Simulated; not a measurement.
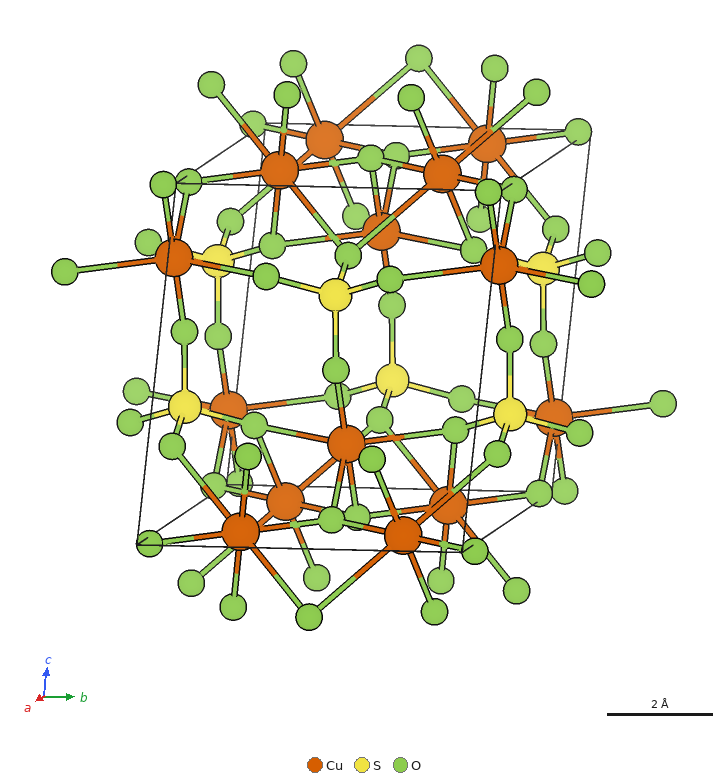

**Figure 1.** The structure as given in the input (ball-and-stick view of the cell 2 times as large as that of the calculation, set on its symmetry axes, seen slightly off an axis; bonded neighbours outside the cell are drawn too).

## Geometry relaxation of Cu$_{2}$SO$_{5}$ (part 1 of 3)

Cu$_{2}$SO$_{5}$ (16 atoms in the cell), computed with DFT PBE+U, scalar-relativistic, plane waves, PAW, Ueff = 4 eV on Cu d, spin-polarised.

The structure derives from an entry of the Crystallography Open Database. Figures and captions count atoms from 1; the log counts them from 0 in places.

The program's output:
```
Warning: checkpoint.read: spin seed differs: saved 88f6de1c4030…, current c5c4374270ea…; the loaded state replaces the seed-built initial guess (but the starting_ns of a DFT+U solve that opens without the state's occupation matrices), so the run may converge into the producing seed's basin, or, where the symmetry group that follows from this deck's starting moments and starting_ns does not hold the saved magnetisation, lose that magnetisation at its first build. Where atoms have moved since the state was saved, this difference can also decide whether moments are moved with them. A self-consistent run of this deck without the state starts from its starting moments and, under a DFT+U term, its starting_ns
Cu: projections on atomic orbitals take those of the free atom [Ne] 3s2 3p6 3d10 4s1, of charge +0.00 (hamiltonian.pseudopotentials.projection_atoms); the dataset's partial waves leave at most 2.0e-6 of an orbital's norm unspanned inside its sphere
S: projections on atomic orbitals take those of the free atom [Ne] 3s2 3p4, of charge +0.00 (hamiltonian.pseudopotentials.projection_atoms); the dataset's partial waves leave at most 1.6e-7 of an orbital's norm unspanned inside its sphere
O: projections on atomic orbitals take those of the free atom [He] 2s2 2p4, of charge +0.00 (hamiltonian.pseudopotentials.projection_atoms); the dataset's partial waves leave at most 1.9e-8 of an orbital's norm unspanned inside its sphere
Engine: dft, aarch64-unknown-linux-gnu
Pseudopotentials: kind: paw
Pseudopotential: Cu, paw, valence charge 19, recommended cutoff 420 eV (normal), Cu.paw
Pseudopotential: S, paw, valence charge 6, recommended cutoff 420 eV (normal), S.paw
Pseudopotential: O, paw, valence charge 6, recommended cutoff 420 eV (normal), O.paw
Functional definition: PBE
  parameter kappa = 0.804
  parameter beta = 0.06672455060314922
  exchange = pbe_x(kappa = kappa, mu = beta*pi^2/3)
  correlation = pbe_c(beta = beta)
Crystal: 16 atoms, lattice volume = 191.071 Å³
Basis set: ecut = 420 eV, 3733 PW (Γ), exchange–correlation on 80×80×108 points (8 copies of the dense FFT grid, shifted against one another)
Bands: 92, of which v1, the nominal top of the filled ones, is band 74 counted from 1 (73 counted from 0)
Symmetry: 4 space group operations
Space group: C2/m (ITA 12), of the structure as read, at distance tolerance 5.8e-5 Å
Magnetic group: BNS 12.58 (UNI 65), of the structure as read, at distance tolerance 5.8e-5 Å
k-points: 24 of 64
Non-local potential: Cu, projectors of the file, l = 0: 3, l = 1: 2, l = 2: 3, l = 3: 1
Non-local potential: S, projectors of the file, l = 0: 2, l = 1: 2, l = 2: 2
Non-local potential: O, projectors of the file, l = 0: 2, l = 1: 2, l = 2: 1
PAW form: soft (Blöchl's): semilocal exchange-correlation on the pseudo side does not see the compensation charge
PAW one-centre angular grid: Cu, 590 points (default); XC on 64 Gauss nodes
PAW one-centre angular grid: S, 110 points (default); XC on 64 Gauss nodes
PAW one-centre angular grid: O, 110 points (default); XC on 64 Gauss nodes
Initial density: read from a saved state, or passed on in memory by an earlier SCF of this step, an earlier step, the calling program or the single point that the run made first
Starting moments: Σ|m| = 2.92 μB on 4 of 16 sites; this step starts from the density that it was given
Initial wavefunctions: pseudopotential atomic-orbital guess
Functional: x = pbe(κ = 0.804, μ = 0.2195149727645171), c = pbe(β = 0.06672455060314922)
iter 1 solved again at ethr=6.10e-7 eV; its pass at ethr=3.10e-3 eV (dr2=9.03e-4 eV) is discarded
SCF iter   1: F=—  HF=-33965.911965 eV  |F-HF|=—  |Δ(HF+E_count)|=         —  Δρ=4.29e-6 (↑1.92e-6 ↓4.29e-6)  dr2=2.94e-8  dr2_m=6.30e-9  M=4.000 μB ∫|m|=4.078 μB  β_m=0.30  ethr=6.10e-7  ⟨swp⟩=3.0  Hψ=30448  notcnv=0
eigensolver tolerance schedule: the retry pair's looser diagonalisation over-reported the residual by 30693.22 of it (diagonalisation noise at an unbounded share of the residual, at the tolerance the schedule requests for it); recorded, not acted on — ethr = c·dr2/N_el stays at c = 1.0e-1
preconditioner: auto → Resta (q_TF=auto, 2.615 Å⁻¹)  ε∞=4.9  [insulator: Δε(μ)=0.564 eV  Ē_g=14.589 eV  σ=0.050 eV  W_gap=1.00  n_scr=56 (ndim 8)  ℏωp=28.9 eV  f_vac=0.179  D(μ)=0.00/eV (n_scr^D=0)  ε∞_Penn≈4.9]
spin=Collinear: Resta preconditioning applied to the charge; magnetization (m = ρ↑ − ρ↓) channel mixes plain (no charge-response kernel on spin).
SCF iter   2: F=—  HF=-33965.912083 eV  |F-HF|=—  |Δ(HF+E_count)|=   1.19e-4  Δρ=3.34e-6 (↑1.11e-6 ↓3.34e-6)  dr2=1.32e-8  dr2_m=4.24e-9  M=4.000 μB ∫|m|=4.078 μB  β_m=0.65  ethr=1.99e-11  ⟨swp⟩=8.1  Hψ=19085  notcnv=0
SCF iter   3: F=-33965.912083 eV  HF=-33965.912083 eV  |F-HF|=9.82e-10  |Δ(HF+E_count)|=   2.50e-8  Δρ=2.52e-6 (↑9.16e-7 ↓2.52e-6)  dr2=1.05e-8  dr2_m=2.03e-9  M=4.000 μB ∫|m|=4.078 μB  ethr=8.92e-12  ⟨swp⟩=1.1  Hψ=12043  notcnv=0
SCF 1 converged in 3 iterations: F = -33965.912083 eV  dr2 = 1.05e-8
  greatest PAW one-centre occupation: 1.000 electrons in one spin orbital (limit 2), on the Cu atom at site 1 (counted from 0), in its partial waves of l = 0
relax step   1: F+E_penalty+E_count = -33965.91208348 eV  Δ(F+E_penalty+E_count) = +0.000e0 eV  max|allowed force component| = 1.357e0 eV/Å  Δτ_max = 0.0000 Å  P = +7.722 GPa  Ω = 191.071 Å³  fix = [volume]  reactions: volume +7.722 GPa  (3 SCF iters, dr2 threshold 1.00e-7 eV, accepted)
Basis set: ecut = 420 eV, 3745 PW (Γ), exchange–correlation on 80×80×108 points (8 copies of the dense FFT grid, shifted against one another)
Initial density: handed on by an earlier stage of this run
Initial wavefunctions: those handed on with the density
iter 1 solved again at ethr=1.27e-5 eV; its pass at ethr=3.10e-3 eV (dr2=1.89e-2 eV) is discarded
SCF iter   1: F=—  HF=-33965.992439 eV  |F-HF|=—  |Δ(HF+E_count)|=         —  Δρ=3.42e-3 (↑2.24e-3 ↓3.42e-3)  dr2=1.85e-2  dr2_m=2.77e-3  M=4.000 μB ∫|m|=4.078 μB  β_m=0.30  ethr=1.27e-5  ⟨swp⟩=2.8  Hψ=18326  notcnv=0
preconditioner: auto → Resta (q_TF=auto, 2.615 Å⁻¹)  ε∞=5.0  [insulator: Δε(μ)=0.523 eV  Ē_g=14.490 eV  σ=0.050 eV  W_gap=1.00  n_scr=56 (ndim 8)  ℏωp=28.9 eV  f_vac=0.176  D(μ)=0.00/eV (n_scr^D=0)  ε∞_Penn≈5.0]
spin=Collinear: Resta preconditioning applied to the charge; magnetization (m = ρ↑ − ρ↓) channel mixes plain (no charge-response kernel on spin).
SCF iter   2: F=—  HF=-33965.991959 eV  |F-HF|=—  |Δ(HF+E_count)|=   4.80e-4  Δρ=2.29e-3 (↑1.50e-3 ↓2.29e-3)  dr2=6.58e-3  dr2_m=1.34e-3  M=4.000 μB ∫|m|=4.078 μB  β_m=0.50  ethr=1.25e-5  ⟨swp⟩=1.0  Hψ=4416  notcnv=0
SCF iter   3: F=—  HF=-33965.993236 eV  |F-HF|=—  |Δ(HF+E_count)|=   1.28e-3  Δρ=8.64e-4 (↑4.86e-4 ↓8.64e-4)  dr2=1.30e-3  dr2_m=1.69e-4  M=4.000 μB ∫|m|=4.078 μB  β_m=0.48  ethr=4.45e-6  ⟨swp⟩=2.0  Hψ=7267  notcnv=0
SCF iter   4: F=—  HF=-33965.993362 eV  |F-HF|=—  |Δ(HF+E_count)|=   1.26e-4  Δρ=2.96e-4 (↑1.70e-4 ↓2.96e-4)  dr2=1.84e-4  dr2_m=1.81e-5  M=4.000 μB ∫|m|=4.078 μB  β_m=0.49  ethr=8.76e-7  ⟨swp⟩=2.0  Hψ=7871  notcnv=0
SCF iter   5: F=—  HF=-33965.993381 eV  |F-HF|=—  |Δ(HF+E_count)|=   1.94e-5  Δρ=1.05e-4 (↑5.81e-5 ↓1.05e-4)  dr2=3.34e-5  dr2_m=2.77e-6  M=4.000 μB ∫|m|=4.078 μB  β_m=0.70  ethr=1.25e-7  ⟨swp⟩=2.0  Hψ=6189  notcnv=0
SCF iter   6: F=—  HF=-33965.993406 eV  |F-HF|=—  |Δ(HF+E_count)|=   2.49e-5  Δρ=1.01e-4 (↑4.35e-5 ↓1.01e-4)  dr2=2.35e-5  dr2_m=2.05e-6  M=4.000 μB ∫|m|=4.078 μB  β_m=0.62  ethr=2.26e-8  ⟨swp⟩=2.0  Hψ=7824  notcnv=0
SCF iter   7: F=—  HF=-33965.993405 eV  |F-HF|=—  |Δ(HF+E_count)|=   1.09e-6  Δρ=3.70e-5 (↑1.82e-5 ↓3.70e-5)  dr2=2.81e-6  dr2_m=3.01e-7  M=4.000 μB ∫|m|=4.078 μB  β_m=0.69  ethr=1.59e-8  ⟨swp⟩=2.0  Hψ=7910  notcnv=0
SCF iter   8: F=-33965.993407 eV  HF=-33965.993408 eV  |F-HF|=6.17e-7  |Δ(HF+E_count)|=   2.48e-6  Δρ=1.96e-5 (↑1.28e-5 ↓1.96e-5)  dr2=1.21e-6  dr2_m=8.12e-8  M=4.000 μB ∫|m|=4.078 μB  ethr=1.08e-9  ⟨swp⟩=5.5  Hψ=16963  notcnv=0
SCF 2 converged in 8 iterations: F = -33965.993407 eV  dr2 = 1.21e-6
[... from here on the iterations of each SCF are left out, up to the last one ...]
relax step   2: F+E_penalty+E_count = -33965.99340694 eV  Δ(F+E_penalty+E_count) = -8.132e-2 eV  max|allowed force component| = 7.877e-1 eV/Å  Δτ_max = 0.0242 Å  P = +6.081 GPa  Ω = 191.071 Å³  energy of the carried Pulay correction = -4.044e-16 eV  fix = [volume]  reactions: volume +6.081 GPa  (8 SCF iters, dr2 threshold 1.60e-6 eV, accepted)
Basis set: ecut = 420 eV, 3755 PW (Γ), exchange–correlation on 80×80×108 points (8 copies of the dense FFT grid, shifted against one another)
preconditioner: auto → Resta (q_TF=auto, 2.615 Å⁻¹)  ε∞=5.1  [insulator: Δε(μ)=0.482 eV  Ē_g=14.325 eV  σ=0.050 eV  W_gap=1.00  n_scr=56 (ndim 8)  ℏωp=28.9 eV  f_vac=0.169  D(μ)=0.00/eV (n_scr^D=0)  ε∞_Penn≈5.1]
spin=Collinear: Resta preconditioning applied to the charge; magnetization (m = ρ↑ − ρ↓) channel mixes plain (no charge-response kernel on spin).
SCF 3 converged in 11 iterations: F = -33966.052452 eV  dr2 = 1.39e-7
relax step   3: F+E_penalty+E_count = -33966.05245229 eV  Δ(F+E_penalty+E_count) = -5.905e-2 eV  max|allowed force component| = 2.901e-1 eV/Å  Δτ_max = 0.0538 Å  P = +3.554 GPa  Ω = 191.071 Å³  energy of the carried Pulay correction = -4.044e-16 eV  fix = [volume]  reactions: volume +3.554 GPa  (11 SCF iters, dr2 threshold 1.60e-6 eV, accepted)
Basis set: ecut = 420 eV, 3747 PW (Γ), exchange–correlation on 80×80×108 points (8 copies of the dense FFT grid, shifted against one another)
preconditioner: auto → Resta (q_TF=auto, 2.615 Å⁻¹)  ε∞=5.1  [insulator: Δε(μ)=0.501 eV  Ē_g=14.327 eV  σ=0.050 eV  W_gap=1.00  n_scr=56 (ndim 8)  ℏωp=28.9 eV  f_vac=0.170  D(μ)=0.00/eV (n_scr^D=0)  ε∞_Penn≈5.1]
spin=Collinear: Resta preconditioning applied to the charge; magnetization (m = ρ↑ − ρ↓) channel mixes plain (no charge-response kernel on spin).
SCF 4 converged in 9 iterations: F = -33966.053071 eV  dr2 = 5.50e-7
relax step   4: F+E_penalty+E_count = -33966.05307066 eV  Δ(F+E_penalty+E_count) = -6.184e-4 eV  max|allowed force component| = 1.894e-1 eV/Å  Δτ_max = 0.0218 Å  P = +3.643 GPa  Ω = 191.071 Å³  energy of the carried Pulay correction = -1.348e-16 eV  fix = [volume]  reactions: volume +3.643 GPa  (9 SCF iters, dr2 threshold 1.60e-6 eV, accepted)
preconditioner: auto → Resta (q_TF=auto, 2.615 Å⁻¹)  ε∞=5.1  [insulator: Δε(μ)=0.515 eV  Ē_g=14.307 eV  σ=0.050 eV  W_gap=1.00  n_scr=56 (ndim 8)  ℏωp=28.9 eV  f_vac=0.168  D(μ)=0.00/eV (n_scr^D=0)  ε∞_Penn≈5.1]
spin=Collinear: Resta preconditioning applied to the charge; magnetization (m = ρ↑ − ρ↓) channel mixes plain (no charge-response kernel on spin).
SCF 5 converged in 8 iterations: F = -33966.058013 eV  dr2 = 1.30e-6
relax step   5: F+E_penalty+E_count = -33966.05801317 eV  Δ(F+E_penalty+E_count) = -4.943e-3 eV  max|allowed force component| = 5.599e-2 eV/Å  Δτ_max = 0.0200 Å  P = +3.420 GPa  Ω = 191.071 Å³  fix = [volume]  reactions: volume +3.420 GPa  (8 SCF iters, dr2 threshold 1.60e-6 eV, accepted)
Basis set: ecut = 420 eV, 3751 PW (Γ), exchange–correlation on 80×80×108 points (8 copies of the dense FFT grid, shifted against one another)
preconditioner: auto → Resta (q_TF=auto, 2.615 Å⁻¹)  ε∞=5.1  [insulator: Δε(μ)=0.515 eV  Ē_g=14.312 eV  σ=0.050 eV  W_gap=1.00  n_scr=56 (ndim 8)  ℏωp=28.9 eV  f_vac=0.167  D(μ)=0.00/eV (n_scr^D=0)  ε∞_Penn≈5.1]
spin=Collinear: Resta preconditioning applied to the charge; magnetization (m = ρ↑ − ρ↓) channel mixes plain (no charge-response kernel on spin).
SCF 6 converged in 8 iterations: F = -33966.058938 eV  dr2 = 1.42e-7
relax step   6: F+E_penalty+E_count = -33966.05893833 eV  Δ(F+E_penalty+E_count) = -9.252e-4 eV  max|allowed force component| = 1.121e-2 eV/Å  Δτ_max = 0.0196 Å  P = +3.463 GPa  Ω = 191.071 Å³  energy of the carried Pulay correction = -9.436e-16 eV  fix = [volume]  reactions: volume +3.463 GPa  (8 SCF iters, dr2 threshold 1.96e-7 eV, accepted)
Initial wavefunctions: pseudopotential atomic-orbital guess (no wavefunctions were taken with the density)
iter 1 solved again at ethr=8.40e-7 eV; its pass at ethr=3.10e-3 eV (dr2=1.24e-3 eV) is discarded
SCF iter   1: F=—  HF=-33966.057772 eV  |F-HF|=—  |Δ(HF+E_count)|=         —  Δρ=1.08e-4 (↑1.08e-4 ↓1.08e-4)  dr2=3.57e-6  dr2_m=1.31e-7  M=4.000 μB ∫|m|=4.078 μB  β_m=0.30  ethr=8.40e-7  ⟨swp⟩=3.0  Hψ=30502  notcnv=0
eigensolver tolerance schedule: the retry pair's looser diagonalisation over-reported the residual by 346.85 of it (diagonalisation noise at 0.10 of the residual, at the tolerance the schedule requests for it); recorded, not acted on — ethr = c·dr2/N_el stays at c = 1.0e-1
preconditioner: auto → Resta (q_TF=auto, 2.615 Å⁻¹)  ε∞=5.1  [insulator: Δε(μ)=0.513 eV  Ē_g=14.313 eV  σ=0.050 eV  W_gap=1.00  n_scr=56 (ndim 8)  ℏωp=28.9 eV  f_vac=0.167  D(μ)=0.00/eV (n_scr^D=0)  ε∞_Penn≈5.1]
spin=Collinear: Resta preconditioning applied to the charge; magnetization (m = ρ↑ − ρ↓) channel mixes plain (no charge-response kernel on spin).
SCF iter   2: F=—  HF=-33966.058843 eV  |F-HF|=—  |Δ(HF+E_count)|=   1.07e-3  Δρ=7.62e-5 (↑7.59e-5 ↓7.62e-5)  dr2=1.75e-6  dr2_m=6.49e-8  M=4.000 μB ∫|m|=4.078 μB  β_m=0.65  ethr=2.41e-9  ⟨swp⟩=2.0  Hψ=6671  notcnv=0
SCF iter   3: F=—  HF=-33966.059839 eV  |F-HF|=—  |Δ(HF+E_count)|=   9.96e-4  Δρ=9.89e-6 (↑5.48e-6 ↓9.89e-6)  dr2=2.40e-7  dr2_m=1.60e-8  M=4.000 μB ∫|m|=4.078 μB  β_m=0.53  ethr=1.18e-9  ⟨swp⟩=2.0  Hψ=7200  notcnv=0
SCF iter   4: F=—  HF=-33966.059840 eV  |F-HF|=—  |Δ(HF+E_count)|=   8.41e-7  Δρ=2.47e-6 (↑1.63e-6 ↓2.47e-6)  dr2=1.17e-8  dr2_m=1.40e-9  M=4.000 μB ∫|m|=4.078 μB  β_m=0.62  ethr=1.62e-10  ⟨swp⟩=2.0  Hψ=6340  notcnv=0
SCF iter   5: F=-33966.059840 eV  HF=-33966.059840 eV  |F-HF|=6.55e-8  |Δ(HF+E_count)|=   8.16e-8  Δρ=1.90e-6 (↑8.33e-7 ↓1.90e-6)  dr2=6.04e-9  dr2_m=1.04e-9  M=4.000 μB ∫|m|=4.078 μB  ethr=6.92e-12  ⟨swp⟩=4.9  Hψ=14668  notcnv=0
SCF 7 converged in 5 iterations: F = -33966.059840 eV  dr2 = 6.04e-9
  greatest PAW one-centre occupation: 1.000 electrons in one spin orbital (limit 2), on the Cu atom at site 0 (counted from 0), in its partial waves of l = 0
relax step   7: F+E_penalty+E_count = -33966.05984034 eV  Δ(F+E_penalty+E_count) = -9.020e-4 eV  max|allowed force component| = 1.116e-2 eV/Å  Δτ_max = 0.0000 Å  P = +3.478 GPa  Ω = 191.071 Å³  fix = [volume]  reactions: volume +3.478 GPa  stress off target by 2.96e-2 GPa on what of the cell is left free  SCF on the basis re-selected at this cell (its energy is not comparable with the rows above)  (5 SCF iters)
```

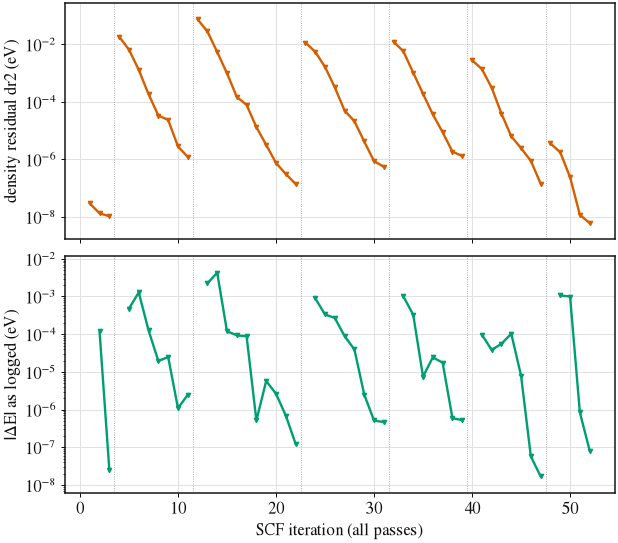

**Figure 2.** Convergence of the self-consistent field: density residual dr2 and size of the energy change against the SCF iteration. The dotted lines part the SCF passes of the relaxation: geometry steps, rejected trials and re-solves on a re-selected basis. The 7 passes take 3 to 11 iterations each, 52 in all.

Cost: the PBE+U fixed-volume relaxation behind this (16 atoms in its input) took 66 s (wall time) on 8 threads of Arm Neoverse V2, with a peak memory of 1.5 GiB. The command was `dft run input.yaml --threads 8 --pin off --max-ram 22528MiB --backend cpu --events-out ev --progress --plain --runs-dir out`. The host was shared, and the program was a development build.
